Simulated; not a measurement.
# Phonon dispersion of LuAs

LuAs, cubic, space group Fm3̄m (No. 225); a = 5.609 Å. Frequencies computed with PBEsol by linear response on a 4 × 4 × 4 mesh of wavevectors, at the computed lattice constants. Acoustic and optical branches have colours of their own. The density of states beside it is slightly smoothed.

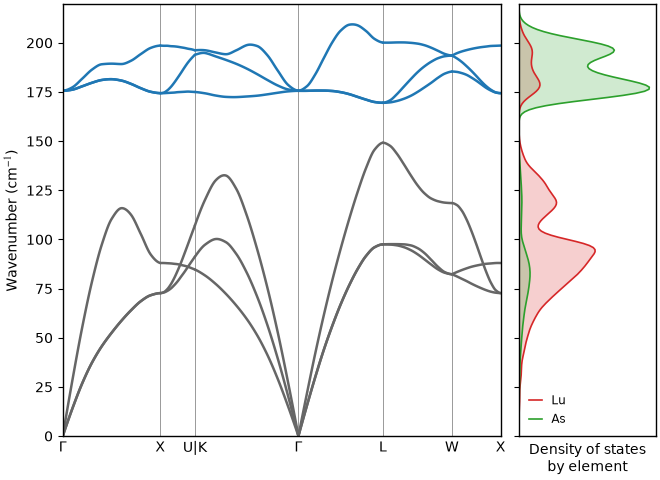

The top of the dispersion is 209 cm⁻¹, reached between L and Γ, about 40 % of the way from L. A gap from 149 to 170 cm⁻¹ parts the acoustic from the optical branches. Lu has most of the kinetic energy under the gap (about 85 %), As over it (about 85 %). The slopes of the acoustic branches next to Γ give speeds of sound towards X of 2.4 km/s for the two transverse waves and 4.8 km/s for the longitudinal one. With these modes the heat capacity at 300 K is 96 % of the Dulong–Petit value. The zero-point energy comes to 25.8 meV per atom.

Cost of the run (DFPT phonons, PBEsol, LuAs, 2 atoms, k-mesh 12×12×12, cutoff 420 eV, q-mesh 4×4×4): 10 min of wall time on 4 threads of Arm Neoverse V1, shared host.
